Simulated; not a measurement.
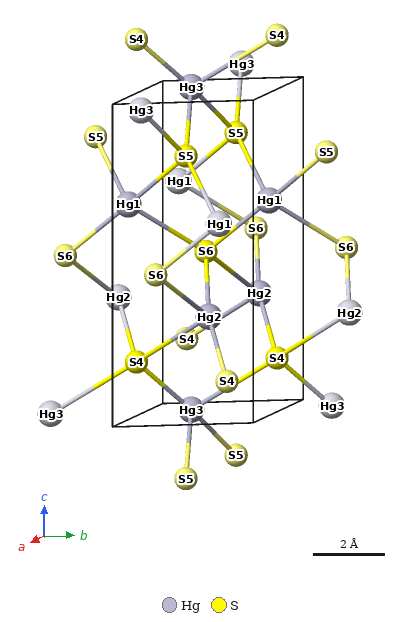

**Figure 1.** The structure (ball-and-stick view of the cell of the calculation, seen slightly off an axis; neighbours outside the cell are drawn fainter; atoms are numbered from 1 in the order of the input). An atom can appear more than once, as a periodic image.

## Phonon calculation of HgS (part 1 of 2)

The run: phonon calculation of HgS (P3₂21, 6 atoms in the cell). Method and program: DFT, LDA, all-electron LAPW, scalar-relativistic; harmonic phonons by finite displacements, no spin polarisation.

The structure derives from an entry of the Crystallography Open Database. It belongs to a series of runs on one base structure; here: volume scaled by 0.985. Figures and captions count atoms from 1; the log counts them from 0 in places.

### Input
```yaml
crystal:
  lattice:
    - [4.01578173785, 0.0, 0.0]
    - [-2.00789086892, 3.47776900103, 0.0]
    - [0.0, 0.0, 9.23729745393]
  atoms:
    - { symbol: Hg, position: [0.68437506105, 0.0, 0.666666666667] }
    - { symbol: Hg, position: [0.0, 0.68437506105, 0.333333333333] }
    - { symbol: Hg, position: [0.31562493895, 0.31562493895, 0.0] }
    - { symbol: S, position: [0.522260007946, 0.0, 0.166666666667] }
    - { symbol: S, position: [0.0, 0.522260007946, 0.833333333333] }
    - { symbol: S, position: [0.477739992054, 0.477739992054, 0.5] }
kpoints:
  mp_grid: { grid: [6, 6, 2] }
scf:
  occupations: { method: fixed }
hamiltonian:
  xc: lda
  pseudopotentials: { kind: all_electron, lapw: { basis_error: 0.0005 } }
phonons:
  supercell: [1, 1, 1]
```

Run on 2 threads of Arm Neoverse V2, 24 GiB of memory available, shared host.

Command:
```bash
dft run input.yaml --threads 2 --pin off --max-ram 6144MiB --backend cpu --events-out ev --progress --plain --runs-dir out
```

### Log
```
LAPW: plane waves up to 9.362 Å⁻¹, error target 5.0e-4 eV per atom; small_component_spin mean_spin; S in spheres of 1.011 Å, 14 of its electrons in bands, Dirac shells []; Hg in spheres of 1.309 Å, 44 of its electrons in bands, Dirac shells [] (how accurate: hamiltonian.pseudopotentials.lapw.basis_error, Limitations)
Engine: dft, aarch64-unknown-linux-gnu
Pseudopotentials: kind: all_electron
Pseudopotential: Hg, LAPW, valence charge 44, lapw/all_electron/scalar/gaussian/Hg, Koelling and Harmon's equation, gaussian nucleus
Pseudopotential: S, LAPW, valence charge 14, lapw/all_electron/scalar/gaussian/S, Koelling and Harmon's equation, gaussian nucleus
Functional definition: SPW92
  exchange = slater_x
  correlation = pw_c
davidson cushion auto → on  (no smearing: the cushion is to keep the highest requested band from converging to the state above it; pin scf.eigensolver.cushion to override)
Crystal: 6 atoms, lattice volume = 129.008 Å³
Basis set: ecut = 333.9123045767765 eV, 1737 PW (Γ), exchange–correlation at level 2
Bands: 105, of which v1, the nominal top of the filled ones, is band 87 counted from 1 (86 counted from 0)
Symmetry: 6 space group operations
k-points: 14 of 72 (time reversal used)
Non-local potential: Hg, projectors of the file, none
Non-local potential: S, projectors of the file, none
Initial density: superposition of atomic densities (chi_scale 0.1, normalization cell, long waves kept (reshape's long-wave potential 0.00 eV rms))
Initial wavefunctions: plane waves of lowest kinetic energy (no species holds an atomic orbital)
Functional: x = slater, c = lda
iter 1 solved again at ethr=2.08e-3 eV; its pass at ethr=1.00e-1 eV (dr2=3.62e0 eV) is discarded
SCF iter   1: F=—  HF=-1633110.224563 eV  |F-HF|=—  |Δ(HF+E_count)|=         —  Δρ=3.81e-2  dr2=3.62e0  ethr=2.08e-3  ⟨swp⟩=2.0  Hψ=9180  notcnv=0
preconditioner: auto → Resta (q_TF=auto, 2.868 Å⁻¹)  ε∞=4.4  [insulator: Δε(μ)=1.243 eV  Ē_g=13.027 eV  n_scr=50 (ndim 8)  ℏωp=24.0 eV  f_vac=0.151  ε∞_Penn≈4.4]
SCF iter   2: F=—  HF=-1633108.881043 eV  |F-HF|=—  |Δ(HF+E_count)|=    1.34e0  Δρ=1.47e-2  dr2=4.61e-1  ethr=2.08e-3  ⟨swp⟩=3.0  Hψ=4417  notcnv=0
SCF iter   3: F=—  HF=-1633108.757930 eV  |F-HF|=—  |Δ(HF+E_count)|=   1.23e-1  Δρ=9.02e-3  dr2=1.78e-1  ethr=2.65e-4  ⟨swp⟩=2.0  Hψ=4326  notcnv=0
iter 4 solved again at ethr=4.72e-6 eV; its pass at ethr=1.02e-4 eV (dr2=8.22e-3 eV) is discarded
SCF iter   4: F=—  HF=-1633108.707179 eV  |F-HF|=—  |Δ(HF+E_count)|=         —  Δρ=2.50e-3  dr2=8.20e-3  ethr=4.72e-6  ⟨swp⟩=2.0  Hψ=7618  notcnv=0
the basis was enlarged: its passes take 801.8 KiB over the memory plan, 2 of 2 planned eigensolver slots
SCF iter   5: F=—  HF=-1633108.702076 eV  |F-HF|=—  |Δ(HF+E_count)|=   5.10e-3  Δρ=7.67e-4  dr2=6.68e-4  ethr=4.71e-6  ⟨swp⟩=3.0  Hψ=4384  notcnv=0
SCF iter   6: F=—  HF=-1633108.702071 eV  |F-HF|=—  |Δ(HF+E_count)|=   4.80e-6  Δρ=2.34e-4  dr2=9.12e-5  ethr=3.84e-7  ⟨swp⟩=3.0  Hψ=4409  notcnv=0
SCF iter   7: F=—  HF=-1633108.702068 eV  |F-HF|=—  |Δ(HF+E_count)|=   2.37e-6  Δρ=5.82e-5  dr2=6.94e-6  ethr=5.24e-8  ⟨swp⟩=2.4  Hψ=4333  notcnv=0
SCF iter   8: F=—  HF=-1633108.702066 eV  |F-HF|=—  |Δ(HF+E_count)|=   2.78e-6  Δρ=1.42e-5  dr2=3.30e-7  ethr=3.99e-9  ⟨swp⟩=3.0  Hψ=4397  notcnv=0
SCF iter   9: F=—  HF=-1633108.702066 eV  |F-HF|=—  |Δ(HF+E_count)|=   2.07e-8  Δρ=4.69e-6  dr2=2.85e-8  ethr=1.90e-10  ⟨swp⟩=3.0  Hψ=4415  notcnv=0
SCF iter  10: F=—  HF=-1633108.702066 eV  |F-HF|=—  |Δ(HF+E_count)|=   1.26e-8  Δρ=8.56e-7  dr2=1.11e-9  ethr=2.41e-11 (applied; sched 1.64e-11)  ⟨swp⟩=3.0  Hψ=4545  notcnv=0
SCF iter  11: F=-1633108.702066 eV  HF=-1633108.702066 eV  |F-HF|=2.56e-9  |Δ(HF+E_count)|=   4.89e-9  Δρ=2.97e-7  dr2=9.46e-11  ethr=2.28e-11 (applied; sched 1.00e-12)  ⟨swp⟩=2.0  Hψ=4326  notcnv=0
SCF 1 converged in 11 iterations: F = -1633108.702066 eV  dr2 = 9.46e-11
Symmetry: 1 space group operations
k-points: 40 of 72 (time reversal used)
Initial density: handed on by an earlier stage of this run
Initial wavefunctions: plane waves of lowest kinetic energy (no species holds an atomic orbital; no wavefunctions were taken with the density)
iter 1 solved again at ethr=7.83e-8 eV; its pass at ethr=1.00e-1 eV (dr2=1.36e-4 eV) is discarded
SCF iter   1: F=—  HF=-1633108.701907 eV  |F-HF|=—  |Δ(HF+E_count)|=         —  Δρ=2.31e-4  dr2=1.16e-4  ethr=7.83e-8  ⟨swp⟩=4.8  Hψ=33592  notcnv=0
preconditioner: auto → Resta (q_TF=auto, 2.868 Å⁻¹)  ε∞=4.2  [insulator: Δε(μ)=0.972 eV  Ē_g=13.514 eV  n_scr=50 (ndim 8)  ℏωp=24.0 eV  f_vac=0.158  ε∞_Penn≈4.2]
SCF iter   2: F=—  HF=-1633108.701877 eV  |F-HF|=—  |Δ(HF+E_count)|=   3.08e-5  Δρ=1.27e-4  dr2=3.14e-5  ethr=6.66e-8  ⟨swp⟩=3.0  Hψ=12489  notcnv=0
SCF iter   3: F=—  HF=-1633108.701868 eV  |F-HF|=—  |Δ(HF+E_count)|=   8.33e-6  Δρ=3.80e-5  dr2=3.24e-6  ethr=1.80e-8  ⟨swp⟩=3.0  Hψ=13096  notcnv=0
SCF iter   4: F=—  HF=-1633108.701867 eV  |F-HF|=—  |Δ(HF+E_count)|=   1.55e-6  Δρ=1.65e-5  dr2=4.23e-7  ethr=1.86e-9  ⟨swp⟩=3.0  Hψ=12868  notcnv=0
iter 5 solved again at ethr=1.97e-11 eV; its pass at ethr=2.43e-10 eV (dr2=3.43e-8 eV) is discarded
SCF iter   5: F=—  HF=-1633108.701867 eV  |F-HF|=—  |Δ(HF+E_count)|=   1.53e-7  Δρ=5.22e-6  dr2=3.43e-8  ethr=1.97e-11  ⟨swp⟩=2.0  Hψ=21749  notcnv=0
SCF iter   6: F=—  HF=-1633108.701867 eV  |F-HF|=—  |Δ(HF+E_count)|=   2.33e-9  Δρ=1.89e-6  dr2=4.61e-9  ethr=2.28e-11 (applied; sched 1.97e-11)  ⟨swp⟩=2.0  Hψ=12360  notcnv=0
SCF iter   7: F=-1633108.701867 eV  HF=-1633108.701867 eV  |F-HF|=9.31e-10  |Δ(HF+E_count)|=   1.63e-9  Δρ=4.32e-7  dr2=5.11e-10  ethr=2.28e-11 (applied; sched 2.65e-12)  ⟨swp⟩=2.0  Hψ=12360  notcnv=0
SCF 2 converged in 7 iterations: F = -1633108.701867 eV  dr2 = 5.11e-10
iter 1 solved again at ethr=1.26e-7 eV; its pass at ethr=1.00e-1 eV (dr2=2.20e-4 eV) is discarded
SCF iter   1: F=—  HF=-1633108.701726 eV  |F-HF|=—  |Δ(HF+E_count)|=         —  Δρ=2.38e-4  dr2=1.86e-4  ethr=1.26e-7  ⟨swp⟩=4.7  Hψ=33061  notcnv=0
preconditioner: auto → Resta (q_TF=auto, 2.868 Å⁻¹)  ε∞=4.2  [insulator: Δε(μ)=0.967 eV  Ē_g=13.511 eV  n_scr=50 (ndim 8)  ℏωp=24.0 eV  f_vac=0.158  ε∞_Penn≈4.2]
SCF iter   2: F=—  HF=-1633108.701684 eV  |F-HF|=—  |Δ(HF+E_count)|=   4.19e-5  Δρ=1.15e-4  dr2=2.73e-5  ethr=1.07e-7  ⟨swp⟩=3.0  Hψ=12653  notcnv=0
SCF iter   3: F=—  HF=-1633108.701677 eV  |F-HF|=—  |Δ(HF+E_count)|=   7.10e-6  Δρ=4.57e-5  dr2=3.62e-6  ethr=1.57e-8  ⟨swp⟩=3.0  Hψ=12835  notcnv=0
SCF iter   4: F=—  HF=-1633108.701676 eV  |F-HF|=—  |Δ(HF+E_count)|=   8.25e-7  Δρ=1.53e-5  dr2=3.89e-7  ethr=2.08e-9  ⟨swp⟩=3.0  Hψ=12840  notcnv=0
SCF iter   5: F=—  HF=-1633108.701676 eV  |F-HF|=—  |Δ(HF+E_count)|=   1.76e-7  Δρ=5.47e-6  dr2=6.70e-8  ethr=2.24e-10  ⟨swp⟩=3.0  Hψ=12840  notcnv=0
SCF iter   6: F=—  HF=-1633108.701676 eV  |F-HF|=—  |Δ(HF+E_count)|=   1.98e-8  Δρ=2.48e-6  dr2=7.75e-9  ethr=3.85e-11  ⟨swp⟩=3.0  Hψ=12676  notcnv=0
iter 7 solved again at ethr=1.00e-12 eV; its pass at ethr=4.46e-12 eV (dr2=6.09e-10 eV) is discarded
SCF iter   7: F=-1633108.701676 eV  HF=-1633108.701676 eV  |F-HF|=1.16e-9  |Δ(HF+E_count)|=   3.73e-9  Δρ=6.06e-7  dr2=6.09e-10  ethr=1.70e-11 (applied; sched 1.00e-12)  ⟨swp⟩=2.0  Hψ=21600  notcnv=0
SCF 3 converged in 7 iterations: F = -1633108.701676 eV  dr2 = 6.09e-10
iter 1 solved again at ethr=1.13e-7 eV; its pass at ethr=1.00e-1 eV (dr2=1.97e-4 eV) is discarded
SCF iter   1: F=—  HF=-1633108.701738 eV  |F-HF|=—  |Δ(HF+E_count)|=         —  Δρ=2.41e-4  dr2=1.90e-4  ethr=1.13e-7  ⟨swp⟩=4.8  Hψ=33100  notcnv=0
preconditioner: auto → Resta (q_TF=auto, 2.868 Å⁻¹)  ε∞=4.2  [insulator: Δε(μ)=0.975 eV  Ē_g=13.517 eV  n_scr=50 (ndim 8)  ℏωp=24.0 eV  f_vac=0.158  ε∞_Penn≈4.2]
SCF iter   2: F=—  HF=-1633108.701694 eV  |F-HF|=—  |Δ(HF+E_count)|=   4.32e-5  Δρ=1.15e-4  dr2=2.77e-5  ethr=1.09e-7  ⟨swp⟩=3.0  Hψ=12652  notcnv=0
SCF iter   3: F=—  HF=-1633108.701687 eV  |F-HF|=—  |Δ(HF+E_count)|=   7.16e-6  Δρ=4.59e-5  dr2=3.66e-6  ethr=1.59e-8  ⟨swp⟩=3.0  Hψ=12831  notcnv=0
SCF iter   4: F=—  HF=-1633108.701686 eV  |F-HF|=—  |Δ(HF+E_count)|=   8.86e-7  Δρ=1.49e-5  dr2=3.68e-7  ethr=2.10e-9  ⟨swp⟩=3.0  Hψ=12853  notcnv=0
SCF iter   5: F=—  HF=-1633108.701686 eV  |F-HF|=—  |Δ(HF+E_count)|=   9.78e-8  Δρ=5.31e-6  dr2=6.73e-8  ethr=2.11e-10  ⟨swp⟩=3.0  Hψ=12851  notcnv=0
SCF iter   6: F=—  HF=-1633108.701686 eV  |F-HF|=—  |Δ(HF+E_count)|=   4.52e-8  Δρ=2.49e-6  dr2=7.76e-9  ethr=3.87e-11  ⟨swp⟩=3.0  Hψ=12681  notcnv=0
iter 7 solved again at ethr=1.00e-12 eV; its pass at ethr=4.46e-12 eV (dr2=5.73e-10 eV) is discarded
SCF iter   7: F=-1633108.701686 eV  HF=-1633108.701686 eV  |F-HF|=1.86e-9  |Δ(HF+E_count)|=   2.79e-9  Δρ=5.96e-7  dr2=5.73e-10  ethr=1.70e-11 (applied; sched 1.00e-12)  ⟨swp⟩=2.0  Hψ=21600  notcnv=0
SCF 4 converged in 7 iterations: F = -1633108.701686 eV  dr2 = 5.73e-10
iter 1 solved again at ethr=1.03e-7 eV; its pass at ethr=1.00e-1 eV (dr2=1.79e-4 eV) is discarded
SCF iter   1: F=—  HF=-1633108.701627 eV  |F-HF|=—  |Δ(HF+E_count)|=         —  Δρ=2.10e-4  dr2=1.58e-4  ethr=1.03e-7  ⟨swp⟩=4.8  Hψ=33148  notcnv=0
preconditioner: auto → Resta (q_TF=auto, 2.868 Å⁻¹)  ε∞=4.2  [insulator: Δε(μ)=0.973 eV  Ē_g=13.514 eV  n_scr=50 (ndim 8)  ℏωp=24.0 eV  f_vac=0.158  ε∞_Penn≈4.2]
iter 2 solved again at ethr=7.28e-9 eV; its pass at ethr=9.10e-8 eV (dr2=1.27e-5 eV) is discarded
SCF iter   2: F=—  HF=-1633108.701595 eV  |F-HF|=—  |Δ(HF+E_count)|=   3.17e-5  Δρ=9.15e-5  dr2=1.26e-5  ethr=7.28e-9  ⟨swp⟩=2.0  Hψ=22043  notcnv=0
SCF iter   3: F=—  HF=-1633108.701593 eV  |F-HF|=—  |Δ(HF+E_count)|=   2.24e-6  Δρ=4.14e-5  dr2=2.70e-6  ethr=7.26e-9  ⟨swp⟩=2.6  Hψ=12390  notcnv=0
SCF iter   4: F=—  HF=-1633108.701593 eV  |F-HF|=—  |Δ(HF+E_count)|=   2.93e-7  Δρ=9.90e-6  dr2=1.76e-7  ethr=1.55e-9  ⟨swp⟩=3.0  Hψ=13004  notcnv=0
SCF iter   5: F=—  HF=-1633108.701593 eV  |F-HF|=—  |Δ(HF+E_count)|=   2.12e-8  Δρ=3.13e-6  dr2=1.57e-8  ethr=1.01e-10  ⟨swp⟩=3.0  Hψ=12812  notcnv=0
SCF iter   6: F=—  HF=-1633108.701593 eV  |F-HF|=—  |Δ(HF+E_count)|=   1.75e-8  Δρ=1.40e-6  dr2=2.44e-9  ethr=2.29e-11 (applied; sched 9.00e-12)  ⟨swp⟩=2.0  Hψ=12361  notcnv=0
SCF iter   7: F=-1633108.701593 eV  HF=-1633108.701593 eV  |F-HF|=0.00e0  |Δ(HF+E_count)|=  4.66e-10  Δρ=4.49e-7  dr2=3.15e-10  ethr=2.28e-11 (applied; sched 1.40e-12)  ⟨swp⟩=2.0  Hψ=12360  notcnv=0
SCF 5 converged in 7 iterations: F = -1633108.701593 eV  dr2 = 3.15e-10
iter 1 solved again at ethr=3.73e-8 eV; its pass at ethr=1.00e-1 eV (dr2=6.49e-5 eV) is discarded
SCF iter   1: F=—  HF=-1633108.701827 eV  |F-HF|=—  |Δ(HF+E_count)|=         —  Δρ=1.60e-4  dr2=4.46e-5  ethr=3.73e-8  ⟨swp⟩=5.0  Hψ=34757  notcnv=0
preconditioner: auto → Resta (q_TF=auto, 2.868 Å⁻¹)  ε∞=4.2  [insulator: Δε(μ)=0.976 eV  Ē_g=13.514 eV  n_scr=50 (ndim 8)  ℏωp=24.0 eV  f_vac=0.158  ε∞_Penn≈4.2]
SCF iter   2: F=—  HF=-1633108.701816 eV  |F-HF|=—  |Δ(HF+E_count)|=   1.09e-5  Δρ=8.57e-5  dr2=1.19e-5  ethr=2.56e-8  ⟨swp⟩=2.5  Hψ=12394  notcnv=0
SCF iter   3: F=—  HF=-1633108.701813 eV  |F-HF|=—  |Δ(HF+E_count)|=   2.62e-6  Δρ=2.51e-5  dr2=1.22e-6  ethr=6.82e-9  ⟨swp⟩=3.0  Hψ=12921  notcnv=0
SCF iter   4: F=—  HF=-1633108.701813 eV  |F-HF|=—  |Δ(HF+E_count)|=   2.15e-7  Δρ=7.63e-6  dr2=1.24e-7  ethr=7.00e-10  ⟨swp⟩=3.0  Hψ=13183  notcnv=0
SCF iter   5: F=—  HF=-1633108.701813 eV  |F-HF|=—  |Δ(HF+E_count)|=   2.54e-8  Δρ=3.30e-6  dr2=1.72e-8  ethr=7.14e-11  ⟨swp⟩=3.0  Hψ=12865  notcnv=0
SCF iter   6: F=—  HF=-1633108.701813 eV  |F-HF|=—  |Δ(HF+E_count)|=   1.28e-8  Δρ=1.54e-6  dr2=3.74e-9  ethr=2.29e-11 (applied; sched 9.90e-12)  ⟨swp⟩=2.0  Hψ=12362  notcnv=0
SCF iter   7: F=-1633108.701813 eV  HF=-1633108.701813 eV  |F-HF|=2.33e-10  |Δ(HF+E_count)|=  2.33e-10  Δρ=5.20e-7  dr2=4.61e-10  ethr=2.28e-11 (applied; sched 2.15e-12)  ⟨swp⟩=2.0  Hψ=12360  notcnv=0
SCF 6 converged in 7 iterations: F = -1633108.701813 eV  dr2 = 4.61e-10
iter 1 solved again at ethr=3.65e-8 eV; its pass at ethr=1.00e-1 eV (dr2=6.36e-5 eV) is discarded
```

Timing: the LDA phonon run behind this took 18 min of wall time on 2 threads of Arm Neoverse V2. The machine was shared, and the program was a development build.
